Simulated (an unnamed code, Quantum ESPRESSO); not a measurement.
# BP: band edges in two programs

Wanted: the same band-edge quantities of BP from two programs at one cell.

Method: DFT LDA, scalar-relativistic, plane waves, GBRV ultrasoft pseudopotentials, in the first sound run; inputs show where later runs differ, in Quantum ESPRESSO 7.5 and the unnamed code.

**1. Starting point**

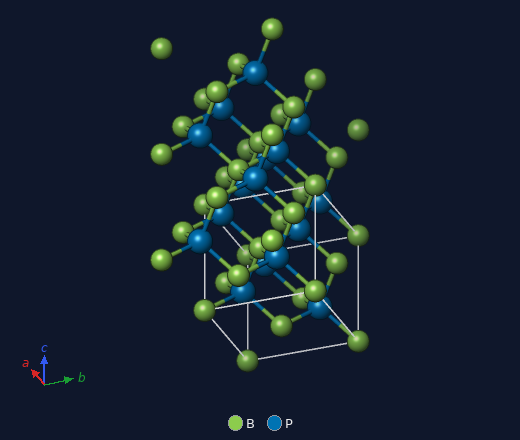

Start, viewed from a free direction; boron green, phosphorus blue. 2×1×2 cells are drawn. This picture shows the conventional cell, with its axes. Bonds to atoms that aren't drawn are left out. Some periodic images of atoms are drawn too.

**2. Ground state, Quantum ESPRESSO**

The self-consistent density of the unstrained cell, on which its band runs build.

The input, scf.in:

```
 &control
    calculation='scf',
    prefix='x',
    outdir='./tmp',
    pseudo_dir='./pseudo',
    tprnfor=.true.,
    tstress=.true.,
 /
 &system
    ibrav=0,
    nat=2,
    ntyp=2,
    ecutwfc=40.0,
    ecutrho=240.0,
    occupations='fixed',
    nbnd=6,
 /
 &electrons
    conv_thr=1.0d-12,
    mixing_beta=0.7,
    electron_maxstep=100,
 /
ATOMIC_SPECIES
 B      10.8100  B.upf
 P      30.9738  P.upf
CELL_PARAMETERS angstrom
     0.000000000    2.269000000    2.269000000
     2.269000000    0.000000000    2.269000000
     2.269000000    2.269000000    0.000000000
ATOMIC_POSITIONS crystal
 B      0.000000000   0.000000000   0.000000000
 P      0.250000000   0.250000000   0.250000000
K_POINTS automatic
 10 10 10 0 0 0
```

Run with:

```console
$ OMP_NUM_THREADS=1 mpirun -n 4 pw.x -nk 4 -in scf.in > scf.out
```

Log:

```text
Program PWSCF v.7.5

     This program is part of the open-source Quantum ESPRESSO suite
     for quantum simulation of materials; please cite
         "P. Giannozzi et al., J. Phys.:Condens. Matter 21 395502 (2009);
         "P. Giannozzi et al., J. Phys.:Condens. Matter 29 465901 (2017);
         "P. Giannozzi et al., J. Chem. Phys. 152 154105 (2020);
     in publications or presentations arising from this work. More details at

     Message from routine setup:
     using ibrav=0 with symmetry is DISCOURAGED, use correct ibrav instead

     G-vector sticks info
     --------------------
     sticks:   dense  smooth     PW     G-vecs:    dense   smooth      PW
     Sum         595     409    127                 9841     5329     965

     Using Slab Decomposition

     bravais-lattice index     =            0
     lattice parameter (alat)  =       6.0638  a.u.
     unit-cell volume          =     157.6631 (a.u.)^3
     number of atoms/cell      =            2
     number of atomic types    =            2
     number of electrons       =         8.00
     number of Kohn-Sham states=            6
     kinetic-energy cutoff     =      40.0000  Ry
     charge density cutoff     =     240.0000  Ry
     scf convergence threshold =      1.0E-12
     mixing beta               =       0.7000
     number of iterations used =            8  plain     mixing
     Exchange-correlation=  SLA  PZ   NOGX NOGC
                           (   1   1   0   0   0   0   0)

     celldm(1)=   6.063849  celldm(2)=   0.000000  celldm(3)=   0.000000
     celldm(4)=   0.000000  celldm(5)=   0.000000  celldm(6)=   0.000000

     crystal axes: (cart. coord. in units of alat)
               a(1) = (   0.000000   0.707107   0.707107 )
               a(2) = (   0.707107   0.000000   0.707107 )
               a(3) = (   0.707107   0.707107   0.000000 )

     reciprocal axes: (cart. coord. in units 2 pi/alat)
               b(1) = ( -0.707107  0.707107  0.707107 )
               b(2) = (  0.707107 -0.707107  0.707107 )
               b(3) = (  0.707107  0.707107 -0.707107 )

     PseudoPot. # 1 for B  read from file:
     ./pseudo/B.upf
     Pseudo is Ultrasoft + core correction, Zval =  3.0
     Using radial grid of  781 points,  4 beta functions with:
                l(1) =   0
                l(2) =   0
                l(3) =   1
                l(4) =   1
     Q(r) pseudized with  8 coefficients,  rinner =    1.100   1.100   1.100

     PseudoPot. # 2 for P  read from file:
     ./pseudo/P.upf
     Pseudo is Ultrasoft + core correction, Zval =  5.0
     Using radial grid of  903 points,  6 beta functions with:
                l(1) =   0
                l(2) =   0
                l(3) =   1
                l(4) =   1
                l(5) =   2
                l(6) =   2
     Q(r) pseudized with  8 coefficients,  rinner =    1.300   1.300   1.300
                                                       1.300   1.300

     atomic species   valence    mass     pseudopotential
     B                 3.00    10.81000     B ( 1.00)
     P                 5.00    30.97380     P ( 1.00)

     24 Sym. Ops. (no inversion) found

   Cartesian axes

     site n.     atom                  positions (alat units)
         1        B      tau(   1) = (   0.0000000   0.0000000   0.0000000  )
         2        P      tau(   2) = (   0.3535534   0.3535534   0.3535534  )

     number of k points=    47
                       cart. coord. in units 2pi/alat
        k(    1) = (   0.0000000   0.0000000   0.0000000), wk =   0.0020000
        k(    2) = (   0.0707107   0.0707107  -0.0707107), wk =   0.0160000
        k(    3) = (   0.1414214   0.1414214  -0.1414214), wk =   0.0160000
        k(    4) = (   0.2121320   0.2121320  -0.2121320), wk =   0.0160000
        k(    5) = (   0.2828427   0.2828427  -0.2828427), wk =   0.0160000
        k(    6) = (  -0.3535534  -0.3535534   0.3535534), wk =   0.0080000
        k(    7) = (   0.1414214  -0.0000000   0.0000000), wk =   0.0120000
        k(    8) = (   0.2121320   0.0707107  -0.0707107), wk =   0.0480000
        k(    9) = (   0.2828427   0.1414214  -0.1414214), wk =   0.0480000
        k(   10) = (   0.3535534   0.2121320  -0.2121320), wk =   0.0480000
        k(   11) = (  -0.2828427  -0.4242641   0.4242641), wk =   0.0480000
        k(   12) = (  -0.2121320  -0.3535534   0.3535534), wk =   0.0480000
        k(   13) = (  -0.1414214  -0.2828427   0.2828427), wk =   0.0480000
        k(   14) = (  -0.0707107  -0.2121320   0.2121320), wk =   0.0480000
        k(   15) = (   0.0000000  -0.1414214   0.1414214), wk =   0.0240000
        k(   16) = (   0.2828427  -0.0000000   0.0000000), wk =   0.0120000
[...]
k(   40) = (   0.0000000  -0.2828427   0.4242641), wk =   0.0480000
        k(   41) = (  -0.1414214  -0.5656854   0.7071068), wk =   0.0480000
        k(   42) = (  -0.0707107  -0.4949747   0.6363961), wk =   0.0960000
        k(   43) = (  -0.0000000  -0.4242641   0.5656854), wk =   0.0480000
        k(   44) = (  -0.7071068   0.1414214   0.0000000), wk =   0.0240000
        k(   45) = (  -0.1414214  -0.4242641   0.7071068), wk =   0.0480000
        k(   46) = (  -0.0707107  -0.3535534   0.6363961), wk =   0.0480000
        k(   47) = (  -0.7071068   0.2828427   0.0000000), wk =   0.0240000

     Dense  grid:     9841 G-vectors     FFT dimensions: (  30,  30,  30)

     Smooth grid:     5329 G-vectors     FFT dimensions: (  25,  25,  25)

     Initial potential from superposition of free atoms

     starting charge       7.9996, renormalised to       8.0000
     Starting wfcs are    8 randomized atomic wfcs

     per-process dynamical memory:    14.0 Mb

     Self-consistent Calculation

     iteration #  1     ecut=    40.00 Ry     beta= 0.70
     Davidson diagonalization with overlap
     ethr =  1.00E-02,  avg # of iterations =  3.1

     total energy              =     -21.96986667 Ry
     estimated scf accuracy    <       0.16162255 Ry

     iteration #  2     ecut=    40.00 Ry     beta= 0.70
     Davidson diagonalization with overlap
     ethr =  2.02E-03,  avg # of iterations =  2.0

     total energy              =     -22.00445858 Ry
     estimated scf accuracy    <       0.02814759 Ry

     iteration #  3     ecut=    40.00 Ry     beta= 0.70
     Davidson diagonalization with overlap
     ethr =  3.52E-04,  avg # of iterations =  2.1

     total energy              =     -22.00927592 Ry
     estimated scf accuracy    <       0.00036240 Ry

     iteration #  4     ecut=    40.00 Ry     beta= 0.70
     Davidson diagonalization with overlap
     ethr =  4.53E-06,  avg # of iterations =  5.8

[...]
Davidson diagonalization with overlap
     ethr =  1.30E-09,  avg # of iterations =  1.0

     total energy              =     -22.00961531 Ry
     estimated scf accuracy    <       0.00000007 Ry

     iteration #  9     ecut=    40.00 Ry     beta= 0.70
     Davidson diagonalization with overlap
     ethr =  9.00E-10,  avg # of iterations =  1.0

     total energy              =     -22.00961529 Ry
     estimated scf accuracy    <       0.00000004 Ry

     iteration # 10     ecut=    40.00 Ry     beta= 0.70
     Davidson diagonalization with overlap
     ethr =  4.56E-10,  avg # of iterations =  1.3

     total energy              =     -22.00961529 Ry
     estimated scf accuracy    <          3.8E-09 Ry

     iteration # 11     ecut=    40.00 Ry     beta= 0.70
     Davidson diagonalization with overlap
     ethr =  4.70E-11,  avg # of iterations =  3.0

     total energy              =     -22.00961529 Ry
     estimated scf accuracy    <          2.5E-10 Ry

     iteration # 12     ecut=    40.00 Ry     beta= 0.70
     Davidson diagonalization with overlap
     ethr =  3.10E-12,  avg # of iterations =  4.0

     total energy              =     -22.00961529 Ry
     estimated scf accuracy    <          3.1E-10 Ry

     iteration # 13     ecut=    40.00 Ry     beta= 0.70
     Davidson diagonalization with overlap
     ethr =  3.10E-12,  avg # of iterations =  2.0

     total energy              =     -22.00961529 Ry
     estimated scf accuracy    <          1.2E-10 Ry

     iteration # 14     ecut=    40.00 Ry     beta= 0.70
     Davidson diagonalization with overlap
     ethr =  1.50E-12,  avg # of iterations =  1.1

     total energy              =     -22.00961529 Ry
     estimated scf accuracy    <          5.0E-12 Ry

     iteration # 15     ecut=    40.00 Ry     beta= 0.70
     Davidson diagonalization with overlap
     ethr =  1.00E-13,  avg # of iterations =  4.1

     End of self-consistent calculation

          k = 0.0000 0.0000 0.0000 (   645 PWs)   bands (ev):

    -6.3866   9.0136   9.0136   9.0136  12.3873  12.3873

          k = 0.0707 0.0707-0.0707 (   673 PWs)   bands (ev):

    -6.2067   7.7211   8.7200   8.7200  12.7924  12.7946

          k = 0.1414 0.1414-0.1414 (   661 PWs)   bands (ev):

    -5.6736   5.3890   8.1635   8.1635  13.0098  13.5051

          k = 0.2121 0.2121-0.2121 (   664 PWs)   bands (ev):

    -4.8167   3.0348   7.6769   7.6769  12.9270  13.8283

          k = 0.2828 0.2828-0.2828 (   664 PWs)   bands (ev):

    -3.7475   1.0149   7.3686   7.3686  12.8207  13.7563

          k =-0.3536-0.3536 0.3536 (   652 PWs)   bands (ev):

    -3.0569   0.0006   7.2646   7.2646  12.7792  13.6805

          k = 0.1414-0.0000 0.0000 (   669 PWs)   bands (ev):

    -6.1466   8.1718   8.1718   8.2409  11.9421  13.4879

          k = 0.2121 0.0707-0.0707 (   674 PWs)   bands (ev):

    -5.7306   6.1964   7.5441   8.0165  12.1003  14.1011

          k = 0.2828 0.1414-0.1414 (   663 PWs)   bands (ev):

    -4.9784   3.8774   7.0839   7.4431  12.5821  14.2306

          k = 0.3536 0.2121-0.2121 (   671 PWs)   bands (ev):

    -3.9592   1.7434   6.8697   6.8747  12.7276  14.1707

          k =-0.2828-0.4243 0.4243 (   677 PWs)   bands (ev):

    -3.0107   0.2698   6.4571   6.9146  12.8065  14.1061

          k =-0.2121-0.3536 0.3536 (   670 PWs)   bands (ev):

    -3.2654   0.6322   6.2537   7.1998  13.0154  14.1213

          k =-0.1414-0.2828 0.2828 (   665 PWs)   bands (ev):

    -4.3207   2.4197   6.3023   7.6810  13.2851  13.9287

          k =-0.0707-0.2121 0.2121 (   667 PWs)   bands (ev):

    -5.2652   4.6471   6.6277   8.2691  13.4331  13.4891

          k = 0.0000-0.1414 0.1414 (   676 PWs)   bands (ev):

    -5.9087   6.7665   7.3695   8.7486  12.8634  13.1777

          k = 0.2828-0.0000 0.0000 (   673 PWs)   bands (ev):

    -5.4337   6.4450   6.8615   6.8615  11.1368  15.0562

          k = 0.3536 0.0707-0.0707 (   670 PWs)   bands (ev):

[...]
k = 0.4243 0.1414-0.1414 (   676 PWs)   bands (ev):

[...]
k =-0.2121-0.4950 0.4950 (   676 PWs)   bands (ev):

[...]
k =-0.1414-0.4243 0.4243 (   685 PWs)   bands (ev):

[...]
k =-0.0707-0.3536 0.3536 (   677 PWs)   bands (ev):

[...]
k = 0.0000-0.2828 0.2828 (   660 PWs)   bands (ev):

[...]
k = 0.4243 0.0000-0.0000 (   665 PWs)   bands (ev):

[...]
k = 0.4950 0.0707-0.0707 (   682 PWs)   bands (ev):

[...]
k =-0.1414-0.5657 0.5657 (   680 PWs)   bands (ev):

[...]
k =-0.0707-0.4950 0.4950 (   681 PWs)   bands (ev):

[...]
k =-0.0000-0.4243 0.4243 (   682 PWs)   bands (ev):

[...]
k = 0.5657-0.0000 0.0000 (   676 PWs)   bands (ev):

[...]
k =-0.0707-0.6364 0.6364 (   676 PWs)   bands (ev):

[...]
k = 0.0000-0.5657 0.5657 (   678 PWs)   bands (ev):

[...]
k =-0.7071 0.0000 0.0000 (   692 PWs)   bands (ev):

[...]
k = 0.2828 0.1414 0.0000 (   668 PWs)   bands (ev):

[...]
k = 0.3536 0.2121-0.0707 (   666 PWs)   bands (ev):

[...]
k =-0.2828-0.4243 0.5657 (   671 PWs)   bands (ev):

[...]
k =-0.2121-0.3536 0.4950 (   676 PWs)   bands (ev):

[...]
k = 0.4243 0.1414-0.0000 (   670 PWs)   bands (ev):

[...]
k =-0.2121-0.4950 0.6364 (   670 PWs)   bands (ev):

[...]
k =-0.1414-0.4243 0.5657 (   679 PWs)   bands (ev):

[...]
k =-0.0707-0.3536 0.4950 (   675 PWs)   bands (ev):

[...]
k = 0.0000-0.2828 0.4243 (   675 PWs)   bands (ev):

[...]
k =-0.1414-0.5657 0.7071 (   676 PWs)   bands (ev):

[...]
k =-0.0707-0.4950 0.6364 (   683 PWs)   bands (ev):

[...]
k =-0.0000-0.4243 0.5657 (   676 PWs)   bands (ev):

    -1.6686   1.1463   2.7339   5.1316  12.2940  16.1269

          k =-0.7071 0.1414 0.0000 (   674 PWs)   bands (ev):

    -1.4710   0.6790   4.3224   4.3560  11.3603  11.7145

          k =-0.1414-0.4243 0.7071 (   676 PWs)   bands (ev):

    -2.1434   1.6022   3.3544   4.7056  13.5407  14.5965

          k =-0.0707-0.3536 0.6364 (   684 PWs)   bands (ev):

    -1.5812   1.1221   3.1065   4.3307  13.8183  15.1503

          k =-0.7071 0.2828 0.0000 (   682 PWs)   bands (ev):

    -1.3096   1.0047   3.4697   3.6318  13.5513  14.3221

     highest occupied, lowest unoccupied level (ev):     9.0136   10.1988

!    total energy              =     -22.00961529 Ry
     estimated scf accuracy    <          7.7E-13 Ry

     The total energy is the sum of the following terms:
     one-electron contribution =       6.69695102 Ry
     hartree contribution      =       1.25914563 Ry
     xc contribution           =      -8.98247240 Ry
     ewald contribution        =     -20.98323955 Ry

     convergence has been achieved in  15 iterations

     Forces acting on atoms (cartesian axes, Ry/au):

     atom    1 type  1   force =    -0.00000000    0.00000000   -0.00000000
     atom    2 type  2   force =     0.00000000    0.00000000    0.00000000

     Total force =     0.000000     Total SCF correction =     0.000000

     Computing stress (Cartesian axis) and pressure

          total   stress  (Ry/bohr**3)                   (kbar)     P=      -49.32
  -0.00033527  -0.00000000  -0.00000000          -49.32       -0.00       -0.00
  -0.00000000  -0.00033527   0.00000000           -0.00      -49.32        0.00
  -0.00000000   0.00000000  -0.00033527           -0.00        0.00      -49.32

     Writing all to output data dir ./tmp/x.save/ :
     XML data file, charge density, pseudopotentials, collected wavefunctions

   JOB DONE.
```

Wall time 2.4 s (4 MPI ranks of Intel Xeon Platinum 8375C at 2.90GHz (Ice Lake), shared host); peak memory 0.08 GiB.

This step gave:

```yaml
free_energy: -299.4561 eV
energy_per_atom: -149.7280 eV
volume_per_atom: 11.68 Å³
pressure: -4.932 GPa
gap_on_the_ground_state_mesh: 1.185 eV
```

At this level the gap is 1.19 eV on the k-mesh of the self-consistent run, which can miss the band edges.

(Continued in part 2 of 4.)

[Launcher and loader lines and one remark on files are left out of these logs.]

[Logs are printed without paths, hosts, clocks, repeated set-up lines and the standing remarks that a program may print on its own settings, such as how far it seeks lower states.]

[Hosts, paths, dates, database ids (printed as entryN), source tags and the programs' standing remarks are cut or masked in the printed files.]
